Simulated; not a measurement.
**Single-point calculation of Pb2O**

- system: Pb2O (slab, 18 atoms in the cell)
- method: DFT, PBEsol, dispersion d3bj, plane waves, PAW, no spin polarisation

The structure derives from an entry of the Crystallography Open Database. Figures and captions count atoms from 1; the log counts them from 0 in places.

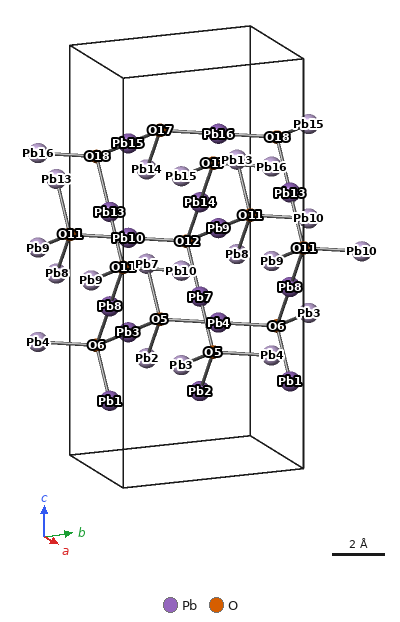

*The structure (ball-and-stick view of the cell of the calculation, with the vacuum cut short, seen slightly off an axis; neighbours outside the cell are drawn fainter; atoms are numbered from 1 in the order of the input). An atom can appear more than once, as a periodic image.*

Near neighbours in the periodic cell (some may lie outside the picture): Pb has 1 O at 2.33 Å; Pb has 2 O at 2.33 Å; O has 4 Pb at 2.33 Å; O has 3 Pb at 2.33 Å.

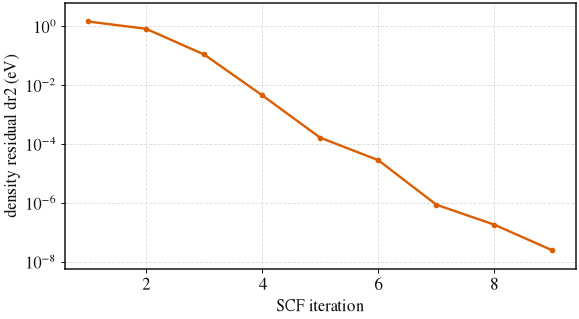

*Convergence of the self-consistent field: density residual dr2 against the SCF iteration.*

The residual falls at every step.

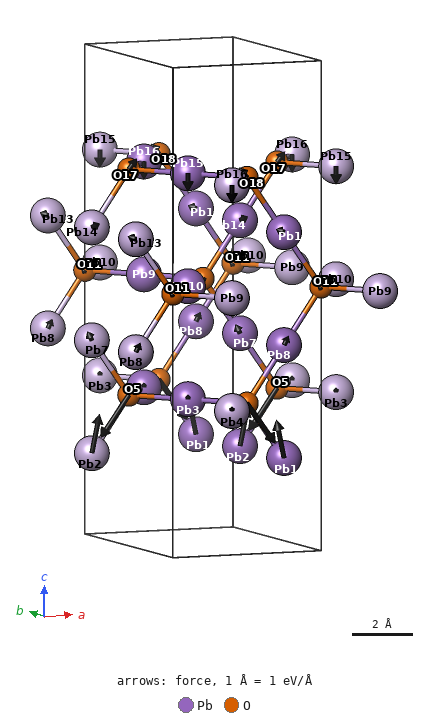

*Forces on the atoms as black arrows (ball-and-stick view of the cell of the calculation, with the vacuum cut short, seen slightly off an axis; neighbours outside the cell are drawn fainter; atoms are numbered from 1 in the order of the input); the smallest are left out.*

The largest act on O5, O6 (1.76 eV/Å); Pb1, Pb2 (1.35 eV/Å); Pb15, Pb16 (0.63 eV/Å). The geometry is not a stationary point of this energy.

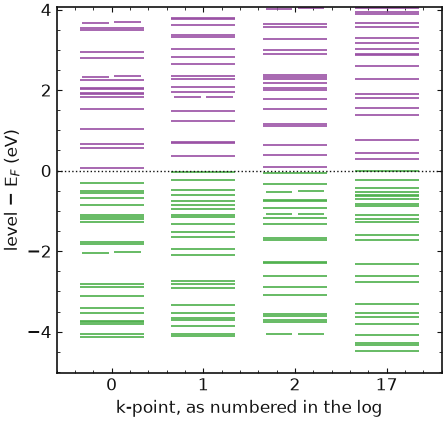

*Kohn–Sham levels near the Fermi level (dotted) at the few k-points that the log prints; levels within 0.02 eV of each other stand side by side.*

The system is metallic on the full mesh.

The input and output of the run follow.

## Input
```yaml
crystal:
  lattice:
    - [5.3800003225, 0.0, 0.0]
    - [0.0, 7.6084694217, 0.0]
    - [0.0, 0.0, 24.5105867771]
  atoms:
    - { symbol: Pb, position: [0.75, 0.0, 0.3059902265] }
    - { symbol: Pb, position: [0.75, 0.5, 0.3059902265] }
    - { symbol: Pb, position: [0.25, 0.25, 0.3835941359] }
    - { symbol: Pb, position: [0.25, 0.75, 0.3835941359] }
    - { symbol: O, position: [0.0, 0.5, 0.3835941359] }
    - { symbol: O, position: [0.5, 0.0, 0.3835941359] }
    - { symbol: Pb, position: [0.75, 0.5, 0.4611980453] }
    - { symbol: Pb, position: [0.75, 0.0, 0.4611980453] }
    - { symbol: Pb, position: [0.25, 0.75, 0.5388019547] }
    - { symbol: Pb, position: [0.25, 0.25, 0.5388019547] }
    - { symbol: O, position: [0.0, 0.0, 0.5388019547] }
    - { symbol: O, position: [0.5, 0.5, 0.5388019547] }
    - { symbol: Pb, position: [0.75, 0.0, 0.6164058641] }
    - { symbol: Pb, position: [0.75, 0.5, 0.6164058641] }
    - { symbol: Pb, position: [0.25, 0.25, 0.6940097735] }
    - { symbol: Pb, position: [0.25, 0.75, 0.6940097735] }
    - { symbol: O, position: [0.0, 0.5, 0.6940097735] }
    - { symbol: O, position: [0.5, 0.0, 0.6940097735] }
  symmetry: { detect: false }
basis:
  ecutwfc: 420
  ecutrho_ratio: 8
kpoints:
  mp_grid: { grid: [7, 5, 1] }
hamiltonian:
  xc: pbesol
  dispersion: d3bj
scf:
  occupations: { method: gaussian, width: 0.1 }
output:
  forces: true
  eigenvalues: true
efield:
  axis: 3
  dipole_correction: true
  ramp_width: 0.04
```

Command:
```bash
dft run input.yaml --threads 4 --pin off --max-ram 10240MiB --backend cpu --events-out ev --progress --plain --runs-dir out
```

## Log
```
Engine: dft, aarch64-unknown-linux-gnu
Pseudopotentials: kind: paw
Pseudopotential: Pb, paw, valence charge 14, recommended cutoff 420 eV (normal), Pb.paw
Pseudopotential: O, paw, valence charge 6, recommended cutoff 420 eV (normal), O.paw
Functional definition: PBEsol
  exchange = pbesol_x
  correlation = pbesol_c
Crystal: 18 atoms, lattice volume = 1003.306 Å³
Basis set: ecut = 420 eV, 19505 PW (Γ), exchange–correlation on 108×144×480 points (8 copies of the dense FFT grid, shifted against one another)
Bands: 123, of which v1, the nominal top of the filled ones, is band 102 counted from 1 (101 counted from 0)
Symmetry: 1 space group operations
k-points: 18 of 35 (time reversal used)
Non-local potential: Pb, projectors of the file, l = 0: 2, l = 1: 2, l = 2: 2, l = 3: 2
Non-local potential: O, projectors of the file, l = 0: 2, l = 1: 2, l = 2: 1
PAW form: soft (Blöchl's): semilocal exchange-correlation on the pseudo side does not see the compensation charge
PAW frozen core: Pb, regenerated for the run's functional, and the local potential with it (the file was generated under x = pbe(κ = 0.804, μ = 0.2195149727645171), c = pbe(β = 0.06672455060314922))
PAW frozen core: O, regenerated for the run's functional, and the local potential with it (the file was generated under x = pbe(κ = 0.804, μ = 0.2195149727645171), c = pbe(β = 0.06672455060314922))
PAW one-centre angular grid: Pb, 590 points (default); XC on 64 Gauss nodes
PAW one-centre angular grid: O, 110 points (default); XC on 64 Gauss nodes
Initial density: superposition of atomic densities (neutral atoms: chi_scale 0, normalization atom), corrected by the library's trained network
Initial wavefunctions: pseudopotential atomic-orbital guess
Functional: x = pbesol(κ = 0.804, μ = 0.12345679012345678), c = pbesol(β = 0.046)
SCF iter   1: F=—  HF=-144416.995787 eV  |F-HF|=—  |Δ(HF+E_count)|=         —  Δρ=8.94e-3  dr2=1.44e0  ethr=1.77e-3  p=-0.218 e·Å  D=-3.93e-2 V/Å  ΔV_dip=0.96 eV  dr2_dipole=3.05e-1  V_vac-E_F(+/−)=4.54/3.58 eV  ⟨swp⟩=7.9  Hψ=10275  notcnv=0  defer=19
efield: sawtooth ramp at fractional position 0.9800 (placed from the atoms, in the widest stretch of the axis that holds none; the zero of the levels goes with the place), width 0.0400; the density the first Hamiltonian is built on has a dipole p = -0.218 e·Å; the dipole correction subtracts the counter field D = -3.93e-2 V/Å, which shifts the + side's vacuum level by +0.96 eV against the − side's; the planar-averaged density in the ramp window peaks in size at 1.7e-5 e/Å³
preconditioner: auto → LDOS  [metal: Δε(μ)=0.084 eV  Ē_g=14.502 eV  σ=0.100 eV  W_gap=0.45  n_scr=158 (ndim 8)  ℏωp=16.7 eV  f_vac=0.494  D(μ)=5.33/eV (n_scr^D=16)  β→1.0]
SCF iter   2: F=—  HF=-144416.971305 eV  |F-HF|=—  |Δ(HF+E_count)|=   2.45e-2  Δρ=9.21e-3  dr2=8.14e-1  ethr=7.06e-4  p=-0.120 e·Å  D=-2.16e-2 V/Å  ΔV_dip=0.53 eV  dr2_dipole=3.47e-2  V_vac-E_F(+/−)=4.03/3.50 eV  ⟨swp⟩=2.3  Hψ=4521  notcnv=0  defer=262
SCF iter   3: F=—  HF=-144416.837724 eV  |F-HF|=—  |Δ(HF+E_count)|=   1.34e-1  Δρ=3.09e-3  dr2=1.09e-1  ethr=3.99e-4  p=-0.159 e·Å  D=-2.86e-2 V/Å  ΔV_dip=0.70 eV  dr2_dipole=3.62e-4  V_vac-E_F(+/−)=4.15/3.45 eV  ⟨swp⟩=2.1  Hψ=3906  notcnv=0  defer=262
SCF iter   4: F=—  HF=-144416.820878 eV  |F-HF|=—  |Δ(HF+E_count)|=   1.68e-2  Δρ=3.93e-4  dr2=4.48e-3  ethr=5.33e-5  p=-0.148 e·Å  D=-2.66e-2 V/Å  ΔV_dip=0.65 eV  dr2_dipole=1.02e-4  V_vac-E_F(+/−)=4.13/3.48 eV  ⟨swp⟩=2.0  Hψ=4332  notcnv=0  defer=254
SCF iter   5: F=—  HF=-144416.820702 eV  |F-HF|=—  |Δ(HF+E_count)|=   1.75e-4  Δρ=9.82e-5  dr2=1.62e-4  ethr=2.20e-6  p=-0.146 e·Å  D=-2.64e-2 V/Å  ΔV_dip=0.65 eV  dr2_dipole=3.24e-6  V_vac-E_F(+/−)=4.11/3.46 eV  ⟨swp⟩=2.0  Hψ=2338  notcnv=0  defer=254
SCF iter   6: F=—  HF=-144416.820733 eV  |F-HF|=—  |Δ(HF+E_count)|=   3.06e-5  Δρ=3.61e-5  dr2=2.79e-5  ethr=7.93e-8  p=-0.145 e·Å  D=-2.62e-2 V/Å  ΔV_dip=0.64 eV  dr2_dipole=1.69e-6  V_vac-E_F(+/−)=4.10/3.46 eV  ⟨swp⟩=2.0  Hψ=3689  notcnv=0  defer=254
SCF iter   7: F=—  HF=-144416.821003 eV  |F-HF|=—  |Δ(HF+E_count)|=   2.70e-4  Δρ=9.29e-6  dr2=8.56e-7  ethr=1.37e-8  p=-0.145 e·Å  D=-2.62e-2 V/Å  ΔV_dip=0.64 eV  dr2_dipole=1.92e-8  V_vac-E_F(+/−)=4.10/3.46 eV  ⟨swp⟩=2.1  Hψ=2888  notcnv=0  defer=254
SCF iter   8: F=—  HF=-144416.821004 eV  |F-HF|=—  |Δ(HF+E_count)|=   9.23e-7  Δρ=3.45e-6  dr2=1.79e-7  ethr=4.90e-11  p=-0.145 e·Å  D=-2.62e-2 V/Å  ΔV_dip=0.64 eV  dr2_dipole=1.37e-8  V_vac-E_F(+/−)=4.10/3.46 eV  ⟨swp⟩=15.8  Hψ=15145  notcnv=0
SCF iter   9: F=-144416.821004 eV  HF=-144416.821004 eV  |F-HF|=2.50e-9  |Δ(HF+E_count)|=   4.03e-8  Δρ=1.43e-6  dr2=2.39e-8  ethr=4.90e-11  p=-0.145 e·Å  D=-2.62e-2 V/Å  ΔV_dip=0.64 eV  dr2_dipole=5.66e-11  V_vac-E_F(+/−)=4.10/3.46 eV  ⟨swp⟩=7.0  Hψ=8738  notcnv=0
SCF 1 converged in 9 iterations: F = -144416.821004 eV  dr2 = 2.39e-8
  greatest PAW one-centre occupation: 0.984 electrons in one spin orbital (limit 2), on the Pb atom at site 14 (counted from 0), in its partial waves of l = 2
SCF converged after 9 iterations
Free energy (F): -144416.821004 eV
Harris-Foulkes:  -144416.821004 eV  (|F-HF|=2.50e-9)
Internal energy: -144416.793940 eV  (E = F + TS)
E sigma→0 (E₀):  -144416.807472 eV
Entropy (-TS):   -0.027064 eV (-1.504 meV/atom)
Fermi energy:    1.764440 eV
Dipole field:    D = -0.026171 V/Å  (p = -0.145106 e·Å, saw-weighted, corrected)
Work function:   Φ+ = 4.1012 eV   Φ− = 3.4598 eV
Levels:          The Fermi level and band energies are counted from a zero that moves with the ramp; work functions are not
--- Per-component energies (eV) ---
  E_band       = -2108.356083
  E_kinetic    = 4487.600979
  E_local      = -125527.614173  (includes V_loc(G=0)·N_el)
  E_nonlocal   = 4520.295727
  E_hartree    = 60387.239523
  E_xc         = -3050.385586
  E_vxc        = -2133.547213  (∫ρ·V_xc dr)
  E_paw        = -123977.672199  (= ΣΔE_a)
  E_vpaw       = -4230.462970  (= ΣTr[D̂ρ^β])
  E_aug_tail   = 0.000761  (compensation charges beyond the density's cutoff)
  E_efield     = 0.001899  (sawtooth field / dipole correction)
  E_vefield    = 0.899829  (∫n·V_field dr)
  E_ewald      = 38746.530214
  E_disp       = -3.748211  (pairwise vdW)
  E_core_change = 0.957127  (= ΣΔE_core)
  E_smearing   = -0.027064  (= −TS)
  E_closure    = -0.000000  (closes the sum)
  Σ components = -144416.821004   (vs F -144416.821004, Δ=0.00e0)
--- Forces (eV/Å), atoms counted from 1 ---
  atom   1  Pb    -0.28135343     0.00000001     1.31661389
  atom   2  Pb     0.28134627    -0.00000000     1.31661079
  atom   3  Pb     0.00001257    -0.00001121     0.16070540
  atom   4  Pb     0.00001256     0.00001120     0.16070539
  atom   5  O     -1.03984128    -0.00000001    -1.41734681
  atom   6  O      1.03982747    -0.00000003    -1.41733837
  atom   7  Pb    -0.16726900     0.00000000     0.31531370
  atom   8  Pb     0.16725843     0.00000000     0.31529994
  atom   9  Pb     0.00000041    -0.00000175    -0.09639131
  atom  10  Pb     0.00000041     0.00000174    -0.09639132
  atom  11  O     -0.08316764     0.00000001    -0.12362918
  atom  12  O      0.08317256    -0.00000003    -0.12363391
  atom  13  Pb    -0.29990426    -0.00000000     0.11617463
  atom  14  Pb     0.29990314     0.00000000     0.11617290
  atom  15  Pb    -0.00000006    -0.00000003    -0.62855931
  atom  16  Pb    -0.00000008     0.00000002    -0.62855929
  atom  17  O      0.29827367    -0.00000001     0.35712279
  atom  18  O     -0.29827246    -0.00000002     0.35712231
  max |Σ_I F_I| component: 7.77e-6 eV/Å
--- Band table (eV; the first three rows and the last of 18) ---
  k-point 0: bands = ["-16.9403", "-16.5318", "-16.4916", "-16.1304", "-15.9996", "-15.2492", "-15.2086", "-15.1790", "-15.1718", "-15.1715", "-15.1679", "-15.1356", "-15.1278", "-15.1273", "-15.0978", "-15.0624", "-15.0556", "-15.0424", "-15.0379", "-14.9022", "-14.8689", "-14.8391", "-14.8224", "-14.8095", "-14.7598", "-14.7061", "-14.7009", "-14.6621", "-14.6616", "-14.6607", "-14.6346", "-14.6033", "-14.6009", "-14.5992", "-14.5986", "-14.5971", "-14.5961", "-14.5683", "-14.5586", "-14.5499", "-14.5396", "-14.5349", "-14.5319", "-14.5235", "-14.5179", "-14.5084", "-14.5083", "-14.4801", "-14.4641", "-14.4576", "-14.4568", "-14.4462", "-14.4370", "-14.4365", "-14.4067", "-14.4000", "-14.3942", "-14.3644", "-14.3595", "-14.3376", "-14.3124", "-14.1378", "-13.7572", "-13.7475", "-13.6051", "-13.4132", "-6.8371", "-6.5943", "-6.5583", "-6.4011", "-6.3000", "-5.9039", "-5.8336", "-5.7209", "-5.6762", "-5.6066", "-5.3875", "-5.3677", "-2.3775", "-2.3028", "-2.0434", "-1.9931", "-1.9621", "-1.7799", "-1.6408", "-1.3505", "-1.1180", "-1.0429", "-0.2709", "-0.2688", "-0.0488", "-0.0044", "0.4903", "0.5542", "0.6225", "0.6571", "0.9217", "1.0742", "1.1970", "1.2620", "1.4676", "1.8311", "2.3201", "2.4348", "2.7914", "3.2955", "3.5959", "3.6630", "3.7005", "3.7789", "3.8066", "4.0169", "4.0928", "4.1118", "4.5554", "4.7084", "5.2525", "5.2949", "5.4380", "5.4470", "5.9575", "6.0331", "6.0720"]
  k-point 1: bands = ["-16.9030", "-16.5414", "-16.4900", "-16.0769", "-16.0632", "-15.4136", "-15.1993", "-15.1756", "-15.1714", "-15.1688", "-15.1681", "-15.1395", "-15.1347", "-15.1315", "-15.0909", "-15.0595", "-15.0546", "-15.0436", "-15.0398", "-14.9587", "-14.8610", "-14.8413", "-14.8131", "-14.7924", "-14.6982", "-14.6963", "-14.6805", "-14.6688", "-14.6565", "-14.6553", "-14.6283", "-14.6038", "-14.6034", "-14.5971", "-14.5951", "-14.5867", "-14.5689", "-14.5689", "-14.5622", "-14.5486", "-14.5451", "-14.5398", "-14.5217", "-14.5196", "-14.5144", "-14.5107", "-14.5091", "-14.4859", "-14.4670", "-14.4590", "-14.4569", "-14.4477", "-14.4337", "-14.4197", "-14.4122", "-14.3990", "-14.3901", "-14.3614", "-14.3397", "-14.3311", "-14.2995", "-14.0835", "-13.7918", "-13.7198", "-13.6501", "-13.4415", "-6.7719", "-6.5628", "-6.5540", "-6.4061", "-6.3189", "-6.0426", "-5.7897", "-5.7334", "-5.7111", "-5.6549", "-5.4342", "-5.4132", "-2.3375", "-2.2950", "-2.0823", "-1.9501", "-1.8957", "-1.7818", "-1.5762", "-1.1581", "-1.0461", "-0.9721", "-0.3419", "-0.1811", "0.1034", "0.2334", "0.4304", "0.6087", "0.6726", "0.8029", "0.9138", "1.0168", "1.1516", "1.2836", "1.5330", "1.7291", "2.1261", "2.4395", "2.4776", "2.9841", "3.2562", "3.5823", "3.6003", "3.7213", "3.8458", "4.0344", "4.1031", "4.4229", "4.5966", "4.7842", "5.0914", "5.1316", "5.3809", "5.5254", "5.5605", "5.9552", "6.1165"]
  k-point 2: bands = ["-16.8006", "-16.6634", "-16.3738", "-16.2130", "-15.9223", "-15.6865", "-15.1773", "-15.1703", "-15.1696", "-15.1670", "-15.1625", "-15.1534", "-15.1448", "-15.1403", "-15.0678", "-15.0526", "-15.0510", "-15.0468", "-15.0451", "-15.0234", "-14.8398", "-14.8333", "-14.8223", "-14.8124", "-14.6884", "-14.6779", "-14.6757", "-14.6580", "-14.6453", "-14.6343", "-14.6127", "-14.6092", "-14.5970", "-14.5846", "-14.5729", "-14.5699", "-14.5652", "-14.5623", "-14.5610", "-14.5500", "-14.5485", "-14.5445", "-14.5299", "-14.5269", "-14.5128", "-14.5080", "-14.5005", "-14.4948", "-14.4650", "-14.4601", "-14.4587", "-14.4531", "-14.4288", "-14.4216", "-14.4045", "-14.4000", "-14.3770", "-14.3584", "-14.3476", "-14.3449", "-14.1177", "-13.9414", "-13.9213", "-13.7747", "-13.6261", "-13.5199", "-6.5939", "-6.5350", "-6.5119", "-6.3979", "-6.3863", "-6.2782", "-5.7736", "-5.7707", "-5.7297", "-5.7271", "-5.5127", "-5.4997", "-2.3027", "-2.2896", "-1.9988", "-1.9424", "-1.8486", "-1.8036", "-1.3302", "-1.1151", "-0.8412", "-0.5340", "-0.5081", "0.0501", "0.0913", "0.4327", "0.5853", "0.6778", "0.6884", "0.8405", "1.0059", "1.0378", "1.2432", "1.2598", "1.4348", "1.7008", "1.8577", "2.1460", "2.3960", "2.8604", "2.9323", "3.2831", "3.5540", "3.7632", "3.8252", "3.9485", "4.0447", "4.0866", "4.1313", "4.6665", "4.7541", "5.0349", "5.3374", "5.4118", "5.7761", "5.7928", "6.0687"]
  k-point 17: bands = ["-16.8967", "-16.5691", "-16.4577", "-16.1252", "-16.0194", "-15.4255", "-15.1975", "-15.1736", "-15.1686", "-15.1680", "-15.1663", "-15.1460", "-15.1371", "-15.1335", "-15.0623", "-15.0584", "-15.0546", "-15.0420", "-15.0383", "-14.9907", "-14.8572", "-14.8409", "-14.8123", "-14.7906", "-14.6902", "-14.6867", "-14.6703", "-14.6636", "-14.6603", "-14.6439", "-14.6318", "-14.6221", "-14.6112", "-14.6024", "-14.5837", "-14.5795", "-14.5777", "-14.5713", "-14.5555", "-14.5515", "-14.5486", "-14.5395", "-14.5351", "-14.5251", "-14.5175", "-14.5148", "-14.4932", "-14.4855", "-14.4757", "-14.4687", "-14.4632", "-14.4579", "-14.4267", "-14.4210", "-14.4153", "-14.4051", "-14.3903", "-14.3665", "-14.3419", "-14.3333", "-14.3060", "-14.0986", "-13.8384", "-13.6940", "-13.5831", "-13.2614", "-6.7673", "-6.6738", "-6.5385", "-6.4642", "-6.4032", "-6.3106", "-6.2705", "-5.9711", "-5.7537", "-5.5555", "-4.9939", "-4.2746", "-2.7158", "-2.5568", "-2.5150", "-2.3107", "-2.0390", "-1.8698", "-1.7686", "-1.5511", "-1.0121", "-0.8519", "-0.5516", "0.0428", "0.1636", "0.4974", "0.5628", "0.6644", "0.8957", "0.9389", "1.0595", "1.1369", "1.1585", "1.2431", "1.3362", "1.5383", "1.7445", "2.0429", "2.1966", "2.5139", "3.1418", "3.3242", "3.5769", "3.6716", "4.0433", "4.3684", "4.6263", "4.6589", "4.7740", "4.9258", "5.0609", "5.3364", "5.4292", "5.6634", "5.7056", "5.8024", "5.9495"]
```

## Key numbers

```csv
quantity,value
outcome,converged
electrons treated,204
free energy,−144416.8210 eV
Fermi energy,1.764 eV
gap on the k-point mesh,none (metallic)
largest force (length of the vector),1.758 eV/Å
hardware,"4 threads of Arm Neoverse V2, 24 GiB of memory available, shared host"
wall time,73 s (CPU time 4.8 min)
peak memory,3.8 GiB
```

## Remarks

Settings chosen away from the usual ones: basis.ecutrho_ratio set to 8; crystal.symmetry set to {"detect": false}; hamiltonian.dispersion set to d3bj. Spin–orbit coupling is left out, which matters for Pb.
